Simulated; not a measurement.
## Run report: GaP, single-point calculation

The run: single-point calculation of GaP (P6₃mc, 4 atoms in the cell). Method and program: DFT PBEsol, scalar-relativistic, plane waves, PAW, no spin polarisation.

The structure derives from a Materials Project entry. Figures and captions count atoms from 1; the log counts them from 0 in places.

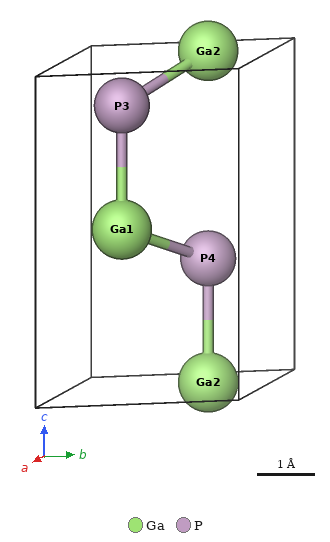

Fig. 1: The structure (ball-and-stick view of the cell of the calculation, seen slightly off an axis; atoms are numbered from 1 in the order of the input). Near neighbours in the crystal (not all of them lie inside the picture): Ga has 4 P at 2.22 to 2.27 Å; P has 4 Ga at 2.22 to 2.27 Å.

## Input
```yaml
crystal:
  lattice:
    - [3.7178, 0.0, 0.0]
    - [-1.8589, 3.2197092462, 0.0]
    - [0.0, 0.0, 5.9392]
  atoms:
    - { symbol: Ga, position: [0.6666666667, 0.3333333333, 0.5000601198] }
    - { symbol: Ga, position: [0.3333333333, 0.6666666667, 6.01198e-05] }
    - { symbol: P, position: [0.6666666667, 0.3333333333, 0.8739398802] }
    - { symbol: P, position: [0.3333333333, 0.6666666667, 0.3739398802] }
basis:
  ecutwfc: 420
kpoints:
  mp_grid: { grid: [9, 9, 4] }
hamiltonian:
  xc: pbesol
scf:
  occupations: { method: gaussian, width: 0.05 }
output:
  forces: true
  stress: true
  eigenvalues: true
  write_density: true
  write_potential: true
  elf: true
  volumetric_format: npy
```

Machine: 1 thread of Intel Xeon (Granite Rapids), 32 GiB of memory available, shared host.

Launched with:
```bash
dft run input.yaml --threads 1 --pin off --max-ram 2048MiB --backend cpu --events-out ev --progress --plain --runs-dir out
```

## The program's output
```
Engine: dft, x86_64-unknown-linux-gnu
Pseudopotentials: kind: paw
Pseudopotential: Ga, paw, valence charge 13, recommended cutoff 420 eV (normal), Ga.paw
Pseudopotential: P, paw, valence charge 5, recommended cutoff 420 eV (normal), P.paw
Functional definition: PBEsol
  exchange = pbesol_x
  correlation = pbesol_c
Crystal: 4 atoms, lattice volume = 71.094 Å³
Basis set: ecut = 420 eV, 1387 PW (Γ), exchange–correlation on 50×50×80 points (8 copies of the dense FFT grid, shifted against one another)
Bands: 22, of which v1, the nominal top of the filled ones, is band 18 counted from 1 (17 counted from 0)
Symmetry: 12 space group operations
Space group: P63mc (ITA 186), of the structure as read, at distance tolerance 4.1e-5 Å
k-points: 36 of 324 (time reversal used)
Non-local potential: Ga, projectors of the file, l = 0: 2, l = 1: 2, l = 2: 3, l = 3: 1
Non-local potential: P, projectors of the file, l = 0: 2, l = 1: 2, l = 2: 2
PAW form: soft (Blöchl's): semilocal exchange-correlation on the pseudo side does not see the compensation charge
PAW frozen core: Ga, regenerated for the run's functional, and the local potential with it (the file was generated under x = pbe(κ = 0.804, μ = 0.2195149727645171), c = pbe(β = 0.06672455060314922))
PAW frozen core: P, regenerated for the run's functional, and the local potential with it (the file was generated under x = pbe(κ = 0.804, μ = 0.2195149727645171), c = pbe(β = 0.06672455060314922))
PAW one-centre angular grid: Ga, 590 points (default); XC on 64 Gauss nodes
PAW one-centre angular grid: P, 110 points (default); XC on 64 Gauss nodes
Initial density: superposition of atomic densities (neutral atoms: chi_scale 0, normalization atom), corrected by the library's trained network
Initial wavefunctions: pseudopotential atomic-orbital guess
Functional: x = pbesol(κ = 0.804, μ = 0.12345679012345678), c = pbesol(β = 0.046)
SCF iter   1: F=—  HF=-8967.687991 eV  |F-HF|=—  |Δ(HF+E_count)|=         —  Δρ=5.07e-3  dr2=2.09e-2  ethr=1.77e-3  ⟨swp⟩=6.3  Hψ=3929  notcnv=0
preconditioner: auto → Resta (q_TF=auto, 2.436 Å⁻¹)  ε∞=4.4  [insulator: Δε(μ)=1.038 eV  Ē_g=14.306 eV  σ=0.050 eV  W_gap=1.00  n_scr=22 (ndim 8)  ℏωp=26.4 eV  f_vac=0.011  D(μ)=0.00/eV (n_scr^D=0)  ε∞_Penn≈4.4]
SCF iter   2: F=—  HF=-8967.682264 eV  |F-HF|=—  |Δ(HF+E_count)|=   5.73e-3  Δρ=2.09e-3  dr2=4.30e-3  ethr=5.81e-5  ⟨swp⟩=2.9  Hψ=1814  notcnv=0
SCF iter   3: F=—  HF=-8967.681127 eV  |F-HF|=—  |Δ(HF+E_count)|=   1.14e-3  Δρ=6.28e-4  dr2=2.66e-4  ethr=1.19e-5  ⟨swp⟩=2.0  Hψ=1088  notcnv=0
SCF iter   4: F=—  HF=-8967.680994 eV  |F-HF|=—  |Δ(HF+E_count)|=   1.33e-4  Δρ=2.57e-4  dr2=5.45e-5  ethr=7.40e-7  ⟨swp⟩=2.2  Hψ=1416  notcnv=0
SCF iter   5: F=—  HF=-8967.681007 eV  |F-HF|=—  |Δ(HF+E_count)|=   1.32e-5  Δρ=5.34e-5  dr2=1.97e-6  ethr=1.51e-7  ⟨swp⟩=3.0  Hψ=1486  notcnv=0
SCF iter   6: F=—  HF=-8967.681009 eV  |F-HF|=—  |Δ(HF+E_count)|=   1.49e-6  Δρ=1.44e-5  dr2=1.46e-7  ethr=5.46e-9  ⟨swp⟩=2.1  Hψ=1421  notcnv=0
SCF iter   7: F=-8967.681009 eV  HF=-8967.681009 eV  |F-HF|=5.58e-9  |Δ(HF+E_count)|=   2.31e-7  Δρ=2.19e-6  dr2=3.81e-9  ethr=2.78e-10  ⟨swp⟩=10.5  Hψ=5581  notcnv=0
SCF 1 converged in 7 iterations: F = -8967.681009 eV  dr2 = 3.81e-9
  greatest PAW one-centre occupation: 0.994 electrons in one spin orbital (limit 2), on the Ga atom at site 0 (counted from 0), in its partial waves of l = 2
```

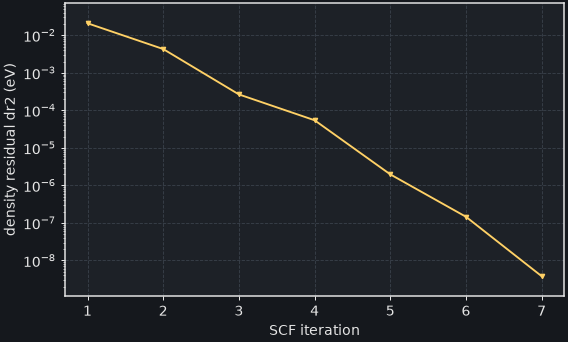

Fig. 2: Convergence of the self-consistent field: density residual dr2 against the SCF iteration. The residual falls at every step.

```
SCF converged after 7 iterations
Free energy (F): -8967.681009 eV
Harris-Foulkes:  -8967.681009 eV  (|F-HF|=5.58e-9)
Internal energy: -8967.681009 eV  (E = F + TS)
E sigma→0 (E₀):  -8967.681009 eV
Fermi energy:    9.393566 eV
--- Per-component energies (eV) ---
  E_band       = -70.758525
  E_kinetic    = 381.294454
  E_local      = -4233.377516  (includes V_loc(G=0)·N_el)
  E_nonlocal   = 920.286490
  E_hartree    = 1969.370073
  E_xc         = -264.072108
  E_vxc        = -244.089008  (∫ρ·V_xc dr)
  E_paw        = -5005.187900  (= ΣΔE_a)
  E_vpaw       = -833.612805  (= ΣTr[D̂ρ^β])
  E_aug_tail   = -0.000243  (compensation charges beyond the density's cutoff)
  E_ewald      = -2737.812406
  E_core_change = 1.818148  (= ΣΔE_core)
  E_smearing   = -0.000000  (= −TS)
  E_closure    = -0.000000  (closes the sum)
  Σ components = -8967.681009   (vs F -8967.681009, Δ=0.00e0)
--- Forces (eV/Å), atoms counted from 1 ---
  atom   1  Ga     0.00000000     0.00000000    -0.46957969
  atom   2  Ga    -0.00000000    -0.00000000    -0.46957969
  atom   3  P      0.00000000     0.00000000     0.46957991
  atom   4  P     -0.00000000    -0.00000000     0.46957991
  max |Σ_I F_I| component: 4.43e-7 eV/Å
--- Stress (GPa, compression-positive) ---
       10.702027       0.000000      -0.000000
       -0.000000      10.702027       0.000000
       -0.000000       0.000000      20.304305
  P = ⅓ Tr σ = 13.9028 GPa (139.028 kbar)
--- Band table (eV; the first three rows and the last of 36) ---
  k-point 0: bands = ["-6.2571", "-6.1119", "-6.0846", "-6.0846", "-6.0601", "-6.0601", "-5.9698", "-5.9698", "-5.9343", "-5.9343", "-4.8427", "-2.0932", "1.1909", "7.2000", "7.2000", "8.7263", "8.8474", "8.8474", "10.1277", "11.8283", "12.1729", "12.1729"]
  k-point 1: bands = ["-6.2386", "-6.1379", "-6.0824", "-6.0824", "-6.0649", "-6.0649", "-5.9634", "-5.9634", "-5.9384", "-5.9384", "-4.5906", "-2.8208", "2.3395", "7.1169", "7.3876", "7.3876", "8.5277", "8.5277", "10.3611", "12.0377", "12.4103", "12.4103"]
  k-point 2: bands = ["-6.1915", "-6.1915", "-6.0749", "-6.0749", "-6.0749", "-6.0749", "-5.9497", "-5.9497", "-5.9497", "-5.9497", "-3.8723", "-3.8723", "4.6037", "4.6037", "7.8973", "7.8973", "7.8973", "7.8973", "11.0538", "11.0538", "13.0514", "13.0514"]
  k-point 35: bands = ["-6.2436", "-6.2436", "-6.0429", "-6.0429", "-6.0345", "-6.0345", "-5.9585", "-5.9585", "-5.9579", "-5.9579", "-1.4623", "-1.4623", "1.4266", "1.4266", "4.1254", "4.1254", "6.9164", "6.9164", "11.5637", "11.5637", "13.6463", "13.6463"]
```

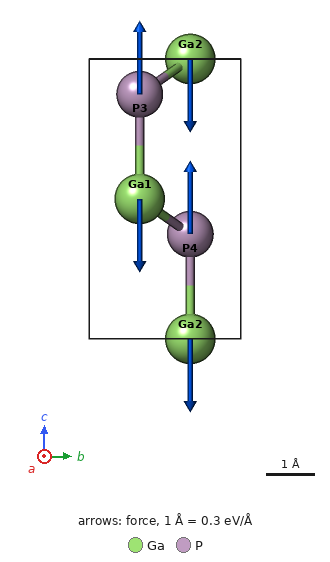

Fig. 3: Forces on the atoms as blue arrows (ball-and-stick view of the cell of the calculation, along the a axis; atoms are numbered from 1 in the order of the input). The largest act on P3, P4 (0.47 eV/Å); Ga1, Ga2 (0.47 eV/Å). The geometry is not a stationary point of this energy.

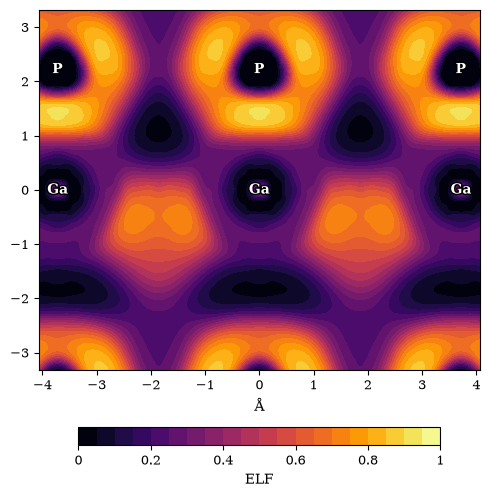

Fig. 4: Electron localisation function on the (010) plane of the conventional cell. The plane passes through Ga and P nuclei. Ga–P (2.22 Å): the ELF is about 0.75 at the midpoint. The fields are those of the smooth PAW valence density.

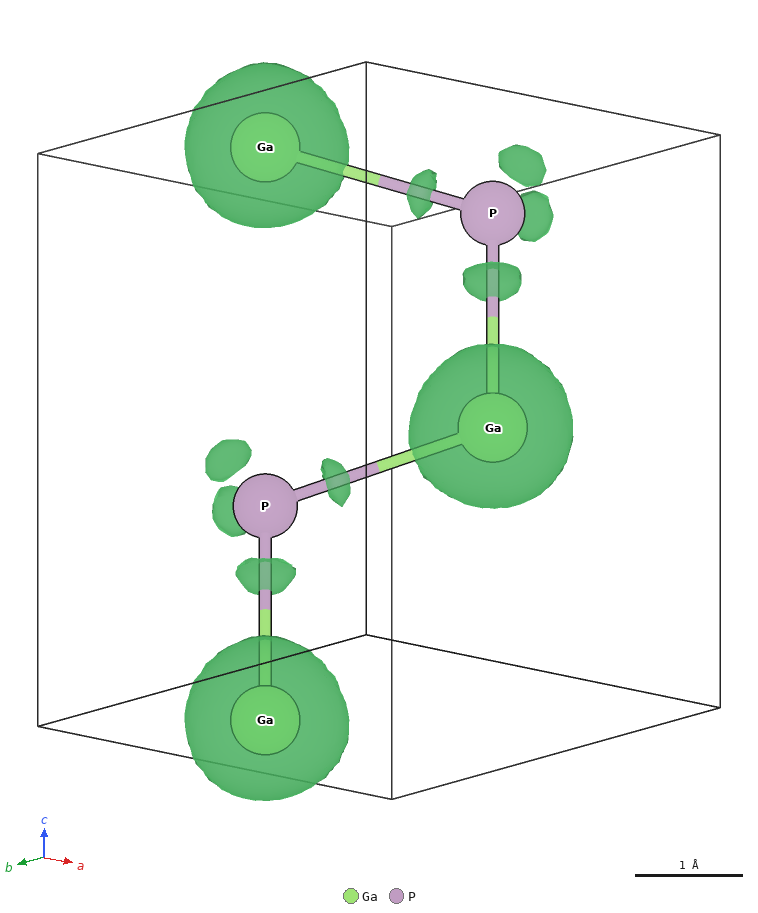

Fig. 5: Isosurface of the valence electron density at 0.8 e/Å³ (green), seen at an oblique angle. Sticks mark near contacts. The outline is the cell set on symmetry axes. At this value the density breaks into separate islands; it holds about 55 % of the electrons treated as valence (semicore included). It is pinched off along the Ga–P (2.22 Å) and Ga–P (2.27 Å) contacts. On the grid the lowest density along these lines, outside the cores, is 0.68 e/Å³ (Ga–P, 2.22 Å) and 0.6 e/Å³ (Ga–P, 2.27 Å).

## Summary

```tsv
quantity	value
outcome	converged
space group (tolerance 0.01 Å)	P6₃mc (186)
electrons treated	36
free energy	−8967.6810 eV
Fermi energy	9.394 eV
gap on the k-point mesh	1.09 eV
pressure	13.90 GPa
largest force (length of the vector)	0.470 eV/Å
wall time	3.2 s
peak memory	0.38 GiB
```
